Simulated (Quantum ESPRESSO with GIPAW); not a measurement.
# Chemical-shift anisotropy of ³¹P in RbPO₃

RbPO₃ in the orthorhombic space group Cmcm. Shieldings were computed by the GIPAW method with PBEsol in Quantum ESPRESSO, after the atoms had been relaxed in the given cell. The plot shows what the P site would give in a powder that doesn't spin, from the shielding tensor alone; couplings to other nuclei are left out, and 5.5 ppm of broadening is added. No reference line is used, so all values count from the isotropic shift.

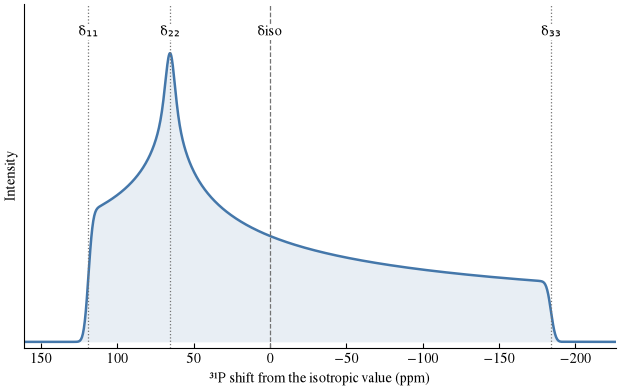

## Read from the plot

1. At which shifts do the tensor's principal values lie?
2. Where would the line stand under fast magic-angle spinning?
3. How large is the span?

## Answers

1. 118.9, 65.3 and −184.2 ppm: the two ends and the peak between them.
2. At zero, their mean.
3. 303.1 ppm.

Each P atom has four O at 1.50 to 1.60 Å, two of them bridging. The structure is taken as given: this run doesn't tell whether it is the form that the compound takes at room conditions.

Wall times in the study that this comes from, which may hold more runs than are used here (PBEsol, RbPO3, 10 atoms, k-mesh 3×3×4, cutoff 55 Ry), all on 4 MPI ranks of Arm Neoverse V2, shared host:

| program | run | wall time |
| --- | --- | --- |
| Quantum ESPRESSO's pw.x | SCF | 2.1 min |
| Quantum ESPRESSO's gipaw.x | NMR shieldings | 11 min |

Each time is that of one step. Some steps read the files of earlier runs, which need not all be listed here.

[This study's Quantum ESPRESSO runs used a patched development version (8.0dev).]
